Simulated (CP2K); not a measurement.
# H2CO (formaldehyde) at AM1

What is the vertical ionisation energy of H2CO (formaldehyde) at AM1? 

The results are computed with CP2K 2026.2.

3 further runs of the same task are left out: 3 that didn't finish.

**Experimental background.**

From NIST CCCBDB, for the gas: vertical ionisation energy 10.88 eV; dipole moment 2.33 D.

How close the calculation comes is told below.

## Step 1: Starting point

The species is H2CO (4 atoms), meant as a singlet with charge 0. SMILES: `C=O`. Geometry: relaxed at PBE0-D4/def2-TZVP.

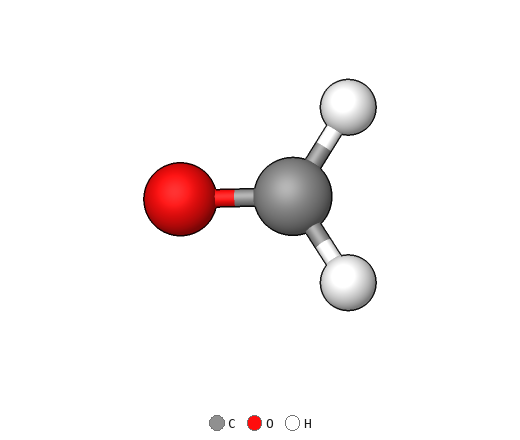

Viewed from a chosen angle; carbon grey, oxygen red, hydrogen white.

## Step 2: The energy at AM1

job.inp reads:

```
&FORCE_EVAL
 METHOD Quickstep
 &DFT
  &QS
   METHOD AM1
   EPS_DEFAULT 1.0E-10
   &SE
    &COULOMB
     CUTOFF [angstrom] 50
     RC_RANGE [angstrom] 0
    &END
    &EXCHANGE
     CUTOFF [angstrom] 50
     RC_RANGE [angstrom] 0
    &END
   &END
  &END
  &POISSON
   PERIODIC NONE
   POISSON_SOLVER ANALYTIC
  &END
  &SCF
   SCF_GUESS ATOMIC
   EPS_SCF 1.0E-06
   MAX_SCF 100
   &DIAGONALIZATION
    ALGORITHM STANDARD
   &END
   &MIXING
    METHOD DIRECT_P_MIXING
    ALPHA 0.4
   &END
  &END
  &PRINT
   &MOMENTS
    PERIODIC F
    REFERENCE COM
    MAX_MOMENT 1
   &END
   &MO ON
    ENERGIES T
    OCCUPATION_NUMBERS T
    NDIGITS 6
    &EACH
     QS_SCF 0
    &END
    ADD_LAST NUMERIC
   &END
   &HIRSHFELD OFF
   &END
  &END
 &END
 &SUBSYS
  &CELL
   ABC 11.2 11.7 11.6
   PERIODIC NONE
  &END
  &COORD
   C      5.523600     6.118900     5.791300
   O      6.218400     6.665500     6.595900
   H      4.981600     6.680800     5.004100
   H      5.382100     5.019200     5.787100
  &END
 &END
&END

&GLOBAL
 PROJECT_NAME job
 RUN_TYPE ENERGY
 PRINT_LEVEL MEDIUM
&END
```

Command:

```console
$ OMP_NUM_THREADS=1 cp2k.psmp -i job.inp > job.out 2>&1
```

What it wrote, shortened:

```text
CP2K| version string:                                       CP2K version 2026.2
[...]
 GLOBAL| Method name                                                        CP2K
[...]
 GLOBAL| Run type                                                         ENERGY
[...]
                             - Atoms:                                          4
[...]
                             - Spherical basis functions:                     10
[...]
 Number of electrons:                                                         12
[...]
     1 P_Mix/Diag. 0.40E+00    0.0     0.74117385       -14.3796493688 -1.44E+01
[...]
    15 DIIS/Diag.  0.34E-06    0.0     0.00000074       -17.4752065072 -6.48E-12
  *** SCF run converged in    15 steps ***
  Core-core repulsion energy [eV]:                            394.29798245453554
  Core Hamiltonian energy [eV]:                              -767.16682302596996
  Two-electron integral energy [eV]:                         -205.31142333651997
  Electronic energy [eV]:                                    -869.82253469422994
  Total energy [eV]:                                         -475.52455223969446
  Atomic reference energy [eV]:                               474.22009442624864
  Heat of formation [kcal/mol]:                               -30.08151418501424
[...]
 SE_DIPOLE| Moment [Debye]          1.25614633       0.98812365       1.45463582
 SE_DIPOLE| Derivative [a.u.]       0.00000000       0.00000000       0.00000000
 ENERGY| Total FORCE_EVAL ( QS ) energy [hartree]            -17.475206507188418
[...]
```

Wall time 0.28 s (1 thread of Arm Neoverse V1, shared host).

## Step 3: The doublet cation

job.inp reads:

```
&GLOBAL
  PROJECT_NAME job
  RUN_TYPE ENERGY
  PRINT_LEVEL MEDIUM
&END GLOBAL

&FORCE_EVAL
  METHOD QUICKSTEP
  &DFT
    CHARGE 1
    MULTIPLICITY 2
    SPIN_POLARIZED T
    &QS
      METHOD AM1
      EPS_DEFAULT 1.0E-10
      &SE
        &COULOMB
          CUTOFF [angstrom] 50
          RC_RANGE [angstrom] 0
        &END COULOMB
        &EXCHANGE
          CUTOFF [angstrom] 50
          RC_RANGE [angstrom] 0
        &END EXCHANGE
      &END SE
    &END QS
    &POISSON
      PERIODIC NONE
      POISSON_SOLVER ANALYTIC
    &END POISSON
    &SCF
      SCF_GUESS ATOMIC
      EPS_SCF 1.0E-06
      MAX_SCF 100
      &DIAGONALIZATION
        ALGORITHM STANDARD
      &END DIAGONALIZATION
      &MIXING
        METHOD DIRECT_P_MIXING
        ALPHA 0.4
      &END MIXING
    &END SCF
    &PRINT
      &MOMENTS
        PERIODIC F
        REFERENCE COM
        MAX_MOMENT 1
      &END MOMENTS
      &MO ON
        ENERGIES T
        OCCUPATION_NUMBERS T
        NDIGITS 6
        &EACH
          QS_SCF 0
        &END EACH
        ADD_LAST NUMERIC
      &END MO
      &HIRSHFELD OFF
      &END HIRSHFELD
    &END PRINT
  &END DFT
  &SUBSYS
    &CELL
      ABC [angstrom] 11.2 11.7 11.6
      PERIODIC NONE
    &END CELL
    &COORD
      C      5.523600     6.118900     5.791300
      O      6.218400     6.665500     6.595900
      H      4.981600     6.680800     5.004100
      H      5.382100     5.019200     5.787100
    &END COORD
  &END SUBSYS
&END FORCE_EVAL
```

Command:

```console
$ OMP_NUM_THREADS=1 cp2k.psmp job.inp > job.out
```

What it wrote, shortened:

```text
CP2K| version string:                                       CP2K version 2026.2
[...]
 GLOBAL| Method name                                                        CP2K
[...]
 GLOBAL| Run type                                                         ENERGY
[...]
                             - Atoms:                                          4
[...]
                             - Spherical basis functions:                     10
[...]
 Number of electrons:                                                          6
[...]
     1 P_Mix/Diag. 0.40E+00    0.0     0.36773914       -13.8185980069 -1.38E+01
[...]
    18 DIIS/Diag.  0.16E-06    0.0     0.00000027       -17.0949705138 -4.66E-12
  *** SCF run converged in    18 steps ***
  Core-core repulsion energy [eV]:                            394.29798245453554
  Core Hamiltonian energy [eV]:                              -724.44446759717789
  Two-electron integral energy [eV]:                         -270.06263904931211
  Electronic energy [eV]:                                    -859.47578712183395
  Total energy [eV]:                                         -465.17780466729835
  Atomic reference energy [eV]:                               474.22009442624864
  Heat of formation [kcal/mol]:                               208.52017201717797
[...]
 SE_DIPOLE| Moment [Debye]          2.06532638       1.62500690       2.39156373
 SE_DIPOLE| Derivative [a.u.]       0.00000000       0.00000000       0.00000000
 ENERGY| Total FORCE_EVAL ( QS ) energy [hartree]            -17.094970513791736
[...]
```

Run time: 0.3 s. Hardware: 1 thread of Arm Neoverse V1, shared host.

## Step 4: Outcome

At AM1:

```
                                          quantity           value
                        singlet H2CO: total energy    -17.47521 Eh
                       singlet H2CO: dipole moment          2.16 D
                         singlet H2CO: HOMO energy       -10.72 eV
                   singlet H2CO: heat of formation  -30.1 kcal/mol
                      doublet cation: total energy    -17.09497 Eh
doublet cation: HOMO energy (highest over α and β)       -20.21 eV
                 doublet cation: heat of formation  208.5 kcal/mol
vertical ionisation energy (to the doublet cation)       10.347 eV
```

The vertical ionisation energy comes to 10.35 eV (239 kcal/mol). The measured vertical value is 10.88 eV (NIST CCCBDB): this level is 0.53 eV (5 %) too low. The measured dipole moment is 2.33 D (NIST CCCBDB); the computed value is 0.17 D (7 %) too low.
